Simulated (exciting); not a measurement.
# The O K absorption edge of SnO₂ from the Bethe–Salpeter equation

SnO₂, tetragonal, space group I4₁/amd (No. 141), a = 4.000 Å and c = 10.247 Å. The absorbing O atom has three Sn at 2.06 to 2.09 Å as nearest neighbours. The all-electron program exciting solved the Bethe–Salpeter equation for the O K edge on LDA bands, with 29 empty bands on 3 × 3 × 5 k-points and a Lorentzian half width of 0.45 eV. The curves differ in how much of the interaction between the excited electron and the core hole they keep.

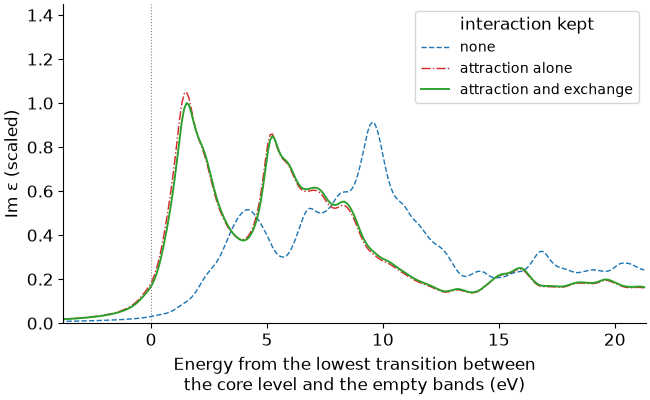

In the range drawn the curve without any interaction is highest at 9.6 eV, the one with the full interaction at 1.6 eV. Of the absorption drawn, the part below 3 eV rises from 6 to 26 %: the attraction between the electron and the hole moves weight down. The first bright line lies 0.3 eV below the plot's zero, too little on such a mesh to tell whether the core hole binds the electron. On 45 k-points such energies aren't converged. Fine structure above the first lines is partly a ripple of the mesh. Absolute edge energies aren't given, since Kohn–Sham levels miss them by far. SnO₂ normally takes another structure (P4₂/mnm).

Unless a measurement is named, the values are calculated.

Wall times in the study that this comes from, which may hold more runs than are used here (exciting, LDA, LAPW, SnO2, 6 atoms, k-mesh 3×3×5), on shared hosts:

| run | empty bands | hardware | runs | wall time |
| --- | --- | --- | --- | --- |
| SCF | – | 4 MPI ranks of Intel Xeon at 2.70GHz | 2 | 2 to 2.1 min each |
| core-level BSE | 29 | 4 MPI ranks of Intel Xeon at 2.70GHz | 1 | 33 min |
| independent-particle core spectrum, from stored matrix elements | 29 | 4 threads of Intel Xeon at 2.70GHz | 1 | 3 s |
| core-level BSE without exchange, from stored matrix elements | 29 | 4 threads of Intel Xeon at 2.70GHz | 1 | 26 s |

Each time is that of one step. Some steps read the files of earlier runs, which need not all be listed here.
